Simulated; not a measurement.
# How the atoms sit in Hf₃N₂

Hf₃N₂ (space group R3̄m, No. 166), with a = 3.210 Å and c = 23.306 Å. Cell and atoms were relaxed with r²SCAN.

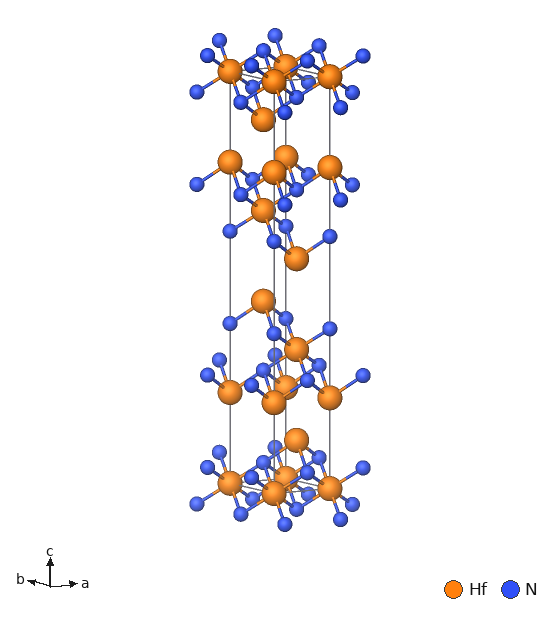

The frame is the conventional cell. Atoms beyond the cell are drawn where they complete the neighbours of those inside.

Of the 9 Hf atoms in the cell, 6 have three N neighbours, 2.30 Å away. The other 3 have six N neighbours, 2.25 Å away, at the corners of an octahedron. Each N is bound to six Hf. The bonds drawn link the atoms into layers; none run from one layer to the next.

The conventional cell holds 3 formula units in 207.9 Å³, which makes a density of 13.50 g/cm³. The run says nothing on whether this crystal structure is the stable one.

The run (cell relaxation, r2SCAN, Hf3N2, 5 atoms, k-mesh 14×14×14, cutoff 500 eV) took 6.6 min on 4 threads of Arm Neoverse N1, shared host.
